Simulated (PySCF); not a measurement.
# CF3SO3H: NMR shifts in gas and solvents

Aim: compute the NMR shifts of CF3SO3H (`O=S(=O)(O)C(F)(F)F`), and see what a dielectric continuum does where one was used.

Programs: PySCF 2.14.0, with density-fitted response routines of our own. Each step states its level of theory. These are calculated values for one molecule, in the gas phase or a continuum, unless marked as measured. Atoms count from 0, in the outputs and in this text.

**What was measured.**

From G. Saielli, R. Bini, A. Bagno, Computational 19F NMR. 2. Organic compounds, RSC Adv. 2014, ESI (exp. from Berger-Braun-Kalinowski 1994 and Everett 1995): ¹⁹F shift of F5, F6, F7 against CFCl3 (phase not stated) -80 ppm.

The results are compared with them further down.

## (1) The starting structure

9 atoms, charge 0, multiplicity 1; geometry from: GFN2-xTB. The atoms were then displaced at random by about 0.01 Å, so the start is not that level's minimum.

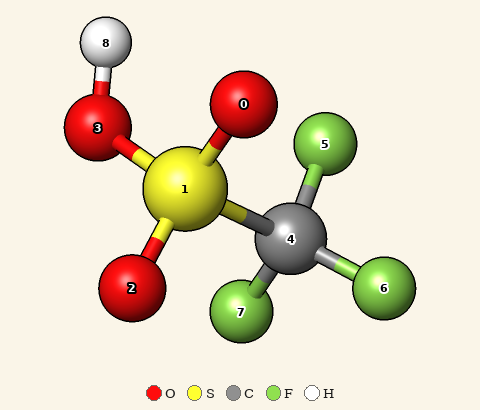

As it starts; oxygen red, sulfur yellow, carbon grey, fluorine green, hydrogen white, atoms numbered.

## (2) Geometry optimisation at PBE0-D3(BJ)/def2-TZVP

The job: settings as JSON, then the geometry in Å.

```
{"job": {"xc": "PBE0", "basis": "def2-TZVP", "d3": "d3bj", "grid": 2, "shake": 0.01, "kind": "geom"}, "charge": 0, "multiplicity": 1}
O     -0.910590     0.007180     1.619590
S     -0.793840    -0.263300     0.231420
O     -1.417370    -1.391730    -0.359900
O     -1.102560     1.038430    -0.611610
C      1.036190    -0.322320    -0.157850
F      1.561120     0.852810     0.221920
F      1.648320    -1.293480     0.512630
F      1.247370    -0.471710    -1.450010
H     -1.210820     1.826950    -0.039930
```

Started as:

```bash
OMP_NUM_THREADS=1 python probes_run.py task.json out
```

The driver reads the jobs from task.json and runs them one after another.

Log:

```text
step   0  E = -961.65647062  max force = 0.011719
step   1  E = -961.65770045  max force = 0.006908
step   2  E = -961.65850249  max force = 0.002913
step   3  E = -961.65869138  max force = 0.002344
step   4  E = -961.65874037  max force = 0.001298
step   5  E = -961.65879782  max force = 0.001314
step   6  E = -961.65880859  max force = 0.001213
step   7  E = -961.65881184  max force = 0.000476
step   8  E = -961.65881276  max force = 0.000185
optimisation converged
```

Run time: 4 min. Hardware: 1 thread of Arm Neoverse V1, shared host; peak memory 1.2 GiB.

Along the way:

| step | energy from step 0 (eV) | largest force component (eV/Å) |
| --- | --- | --- |
| 0 | 0.0000 | 0.6026 |
| 1 | -0.0335 | 0.3552 |
| 2 | -0.0553 | 0.1498 |
| 3 | -0.0604 | 0.1205 |
| 4 | -0.0618 | 0.0667 |
| 5 | -0.0633 | 0.0676 |
| 6 | -0.0636 | 0.0624 |
| 7 | -0.0637 | 0.0245 |
| 8 | -0.0637 | 0.0095 |

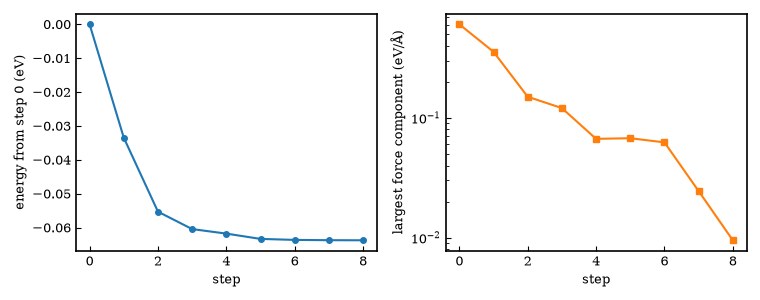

Energy and largest force along the relaxation.

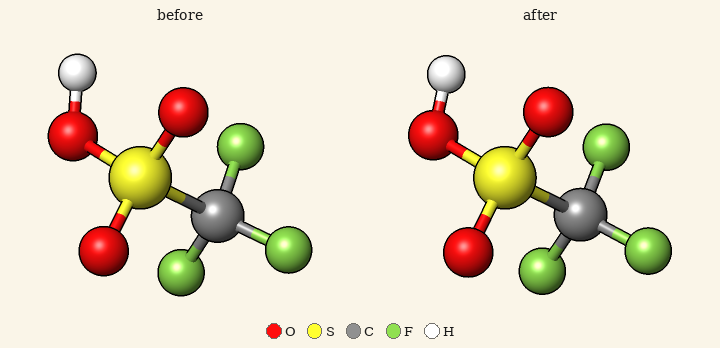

Before and after, at one scale.

Close pairs (by a distance rule), those that changed most:

```
 bond  before (Å)  after (Å)  change (Å)
S1–C4       1.872      1.848      -0.024
C4–F5       1.342      1.327      -0.014
O3–H8       0.980      0.968      -0.012
C4–F6       1.329      1.320      -0.010
S1–O2       1.418      1.414      -0.004
S1–O3       1.581      1.577      -0.004
O0–S1       1.419      1.422      +0.003
C4–F7       1.318      1.320      +0.002
```

The end geometry stands in the next job.

```
                         at the end point                value
  point group (found at 0.08 Å tolerance)                   C1
rotational constants (GHz, main isotopes)  2.672, 1.583, 1.573
                        dipole moment (D)                 2.81
```

## (3) NMR shieldings: PBE0/pcSseg-2

The job: settings as JSON, then the geometry in Å.

```
{"job": {"kind": "nmr", "xc": "PBE0", "basis": "pcSseg-2"}, "charge": 0, "multiplicity": 1}
O     -0.888337     0.014640     1.625206
S     -0.776081    -0.260655     0.234970
O     -1.367168    -1.378871    -0.397138
O     -1.193295     1.019690    -0.586151
C      1.029214    -0.298724    -0.158883
F      1.588064     0.838415     0.237136
F      1.584767    -1.308094     0.484984
F      1.212898    -0.444656    -1.457388
H     -1.132209     1.800464    -0.016629
```

Level: GIAO PBE0/pcSseg-2 NMR shielding, non-relativistic, gas phase.

Log:

```text
coarse grid: 9848 points
cycle   1  E = -961.2652456074  dE =  2.352e+00  |g| = 1.520e+00  |ddm| = 2.533e+00
cycle   2  E = -960.2000130684  dE =  1.065e+00  |g| = 2.951e+00  |ddm| = 2.228e+00
cycle   3  E = -961.6441397684  dE = -1.444e+00  |g| = 2.390e-01  |ddm| = 1.618e+00
cycle   4  E = -961.6495498954  dE = -5.410e-03  |g| = 1.645e-01  |ddm| = 1.926e-01
cycle   5  E = -961.6539090529  dE = -4.359e-03  |g| = 2.894e-02  |ddm| = 8.335e-02
cycle   6  E = -961.6540602407  dE = -1.512e-04  |g| = 7.214e-03  |ddm| = 2.141e-02
cycle   7  E = -961.6540665177  dE = -6.277e-06  |g| = 3.425e-03  |ddm| = 4.490e-03
cycle   8  E = -961.6540684407  dE = -1.923e-06  |g| = 8.635e-04  |ddm| = 2.011e-03
final grid: 96768 points
cycle   9  E = -961.6460730451  dE = -8.653e-05  |g| = 7.270e-03  |ddm| = 2.452e-02
cycle  10  E = -961.6460636127  dE =  9.432e-06  |g| = 1.027e-02  |ddm| = 9.257e-03
cycle  11  E = -961.6460817064  dE = -1.809e-05  |g| = 1.556e-03  |ddm| = 5.679e-03
cycle  12  E = -961.6460820779  dE = -3.715e-07  |g| = 4.714e-04  |ddm| = 1.107e-03
cycle  13  E = -961.6460821110  dE = -3.310e-08  |g| = 1.989e-04  |ddm| = 3.123e-04
cycle  14  E = -961.6460821176  dE = -6.563e-09  |g| = 4.563e-05  |ddm| = 1.203e-04
cycle  15  E = -961.6460821179  dE = -3.154e-10  |g| = 1.594e-05  |ddm| = 2.931e-05
converged SCF energy = -961.6460821179

GIAO shielding tensors (ppm)
atom      isotropic    diamagn.    paramagn.     s11        s22        s33       span
  0 O      118.701     394.469    -275.768     78.094    113.209    164.799     86.704
  1 S      188.792    1048.346    -859.555     21.519    135.908    408.947    387.428
  2 O      130.917     392.503    -261.586    103.370    123.752    165.628     62.258
  3 O      146.217     388.423    -242.206     68.397     91.929    278.323    209.926
  4 C       54.530     247.118    -192.588     42.946     59.002     61.642     18.696
  5 F      260.288     468.749    -208.462    195.028    240.149    345.686    150.659
  6 F      264.208     465.810    -201.602    199.705    251.581    341.340    141.635
  7 F      259.709     466.765    -207.056    196.646    241.915    340.567    143.921
  8 H       26.248      30.670      -4.422     21.009     21.963     35.772     14.764
```

Wall time 44 s (1 thread of Arm Neoverse V1, shared host); peak memory 1.3 GiB.

The references, computed at this level on geometries of the same kind, shield at (ppm): ¹H TMS 31.52, ¹³C TMS 186.0, ¹⁹F CFCl3 174.3, ¹⁷O H2O 329.5, ³³S CS2 513. Their shielding less the atom's gives the shift. The references are single molecules in the gas phase, so shifts against H2O, NH3, PH3, H3PO4 or CFCl3 are not on the usual liquid scales and can be off by tens of ppm. Atoms listed in one row are averaged.

```csv
atoms,environment,σ (ppm),δ (ppm),measured
C4,CF3 carbon,54.5,131.5,–
H8,hydrogen on an oxygen bonded to S,26.25,5.28,–
"O0, O2",S=O oxygen,124.8,204.7,–
O3,"oxygen bonded to S, H",146.2,183.3,–
S1,sulfonyl sulfur,189,324,–
"F5, F6, F7",fluorine of an SCF3 group,261.4,-87.1,-80.0
```

Measured values: G. Saielli, R. Bini, A. Bagno, Computational 19F NMR. 2. Organic compounds, RSC Adv. 2014, ESI (exp. from Berger-Braun-Kalinowski 1994 and Everett 1995), against CFCl3.

The run also stored atomic charges by several schemes (e):

```csv
atoms,Mulliken,IAO,Hirshfeld,ESP fit
"O0, O2",-0.43,-0.86,-0.27,-0.42
S1,0.96,2.22,0.50,0.91
O3,-0.32,-0.74,-0.18,-0.46
C4,0.57,0.61,0.24,0.20
"F5, F6, F7",-0.20,-0.26,-0.07,-0.08
```

IAO charges:

```csv
atom,value (e)
O0,-0.87
S1,2.22
O2,-0.85
O3,-0.74
C4,0.61
F5,-0.27
F6,-0.25
F7,-0.25
H8,0.41
```

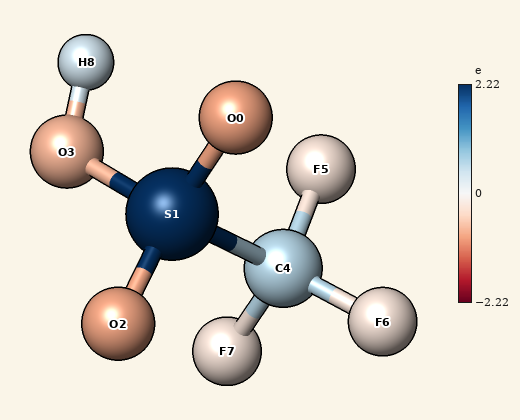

IAO charges, as colours on the atoms.

Mayer bond orders: O0–S1 1.84, S1–O2 1.88, S1–O3 1.04, S1–C4 0.81, C4–F5 1.05, C4–F6 1.08, C4–F7 1.08.

## (4) Shielding tensors: KT3/pcSseg-2

The job, as its differences from that of step 3:

```diff
@@ -1,2 +1,2 @@
-{"job": {"kind": "nmr", "xc": "PBE0", "basis": "pcSseg-2"}, "charge": 0, "multiplicity": 1}
+{"job": {"kind": "nmr", "xc": "KT3", "basis": "pcSseg-2", "pop": false}, "charge": 0, "multiplicity": 1}
 O     -0.888337     0.014640     1.625206
```

Method: GIAO KT3/pcSseg-2 NMR shielding, non-relativistic, gas phase.

Log:

```text
coarse grid: 9848 points
cycle   1  E = -971.6291302193  dE =  2.327e+00  |g| = 1.767e+00  |ddm| = 2.519e+00
cycle   2  E = -968.9305817695  dE =  2.699e+00  |g| = 4.246e+00  |ddm| = 3.207e+00
cycle   3  E = -972.0969918061  dE = -3.166e+00  |g| = 5.250e-01  |ddm| = 2.697e+00
cycle   4  E = -972.1272890591  dE = -3.030e-02  |g| = 3.467e-01  |ddm| = 4.919e-01
cycle   5  E = -972.1464358959  dE = -1.915e-02  |g| = 1.082e-01  |ddm| = 2.143e-01
cycle   6  E = -972.1486491766  dE = -2.213e-03  |g| = 2.838e-02  |ddm| = 8.470e-02
cycle   7  E = -972.1487528875  dE = -1.037e-04  |g| = 1.533e-02  |ddm| = 2.167e-02
cycle   8  E = -972.1487950634  dE = -4.218e-05  |g| = 4.274e-03  |ddm| = 9.806e-03
cycle   9  E = -972.1487980606  dE = -2.997e-06  |g| = 1.400e-03  |ddm| = 2.979e-03
final grid: 96768 points
cycle  10  E = -972.1727322225  dE = -5.614e-04  |g| = 3.404e-02  |ddm| = 7.629e-02
cycle  11  E = -972.1723985027  dE =  3.337e-04  |g| = 5.695e-02  |ddm| = 3.831e-02
cycle  12  E = -972.1728897342  dE = -4.912e-04  |g| = 4.312e-03  |ddm| = 2.625e-02
cycle  13  E = -972.1728916804  dE = -1.946e-06  |g| = 2.946e-03  |ddm| = 3.735e-03
cycle  14  E = -972.1728931302  dE = -1.450e-06  |g| = 5.072e-04  |ddm| = 1.586e-03
cycle  15  E = -972.1728931712  dE = -4.099e-08  |g| = 2.372e-04  |ddm| = 4.456e-04
cycle  16  E = -972.1728931783  dE = -7.102e-09  |g| = 1.254e-04  |ddm| = 1.791e-04
cycle  17  E = -972.1728931813  dE = -3.028e-09  |g| = 1.877e-05  |ddm| = 8.167e-05
cycle  18  E = -972.1728931814  dE = -6.116e-11  |g| = 7.395e-06  |ddm| = 1.438e-05
converged SCF energy = -972.1728931814

GIAO shielding tensors (ppm)
atom      isotropic    diamagn.    paramagn.     s11        s22        s33       span
  0 O      112.808     396.312    -283.504     72.760    104.784    160.879     88.119
  1 S      227.456    1051.846    -824.390     65.219    175.686    441.464    376.245
  2 O      126.369     394.278    -267.909     96.807    120.195    162.106     65.299
  3 O      140.968     388.661    -247.693     63.422     87.908    271.575    208.153
  4 C       53.468     248.509    -195.040     40.121     58.815     61.469     21.348
  5 F      248.062     470.542    -222.480    185.201    221.689    337.296    152.095
  6 F      251.809     467.599    -215.790    189.881    233.338    332.209    142.327
  7 F      247.796     468.573    -220.776    186.961    224.282    332.146    145.185
  8 H       26.426      31.195      -4.770     21.439     22.268     35.570     14.130
```

It took 60 s on 1 thread of Arm Neoverse V1, shared host; peak memory 1 GiB.

In short: δ C4 129.8, O0 205.7, O3 184.3, S1 308, H8 5.20 ppm (means over like atoms).

(Part 1 of 2 ends here.)
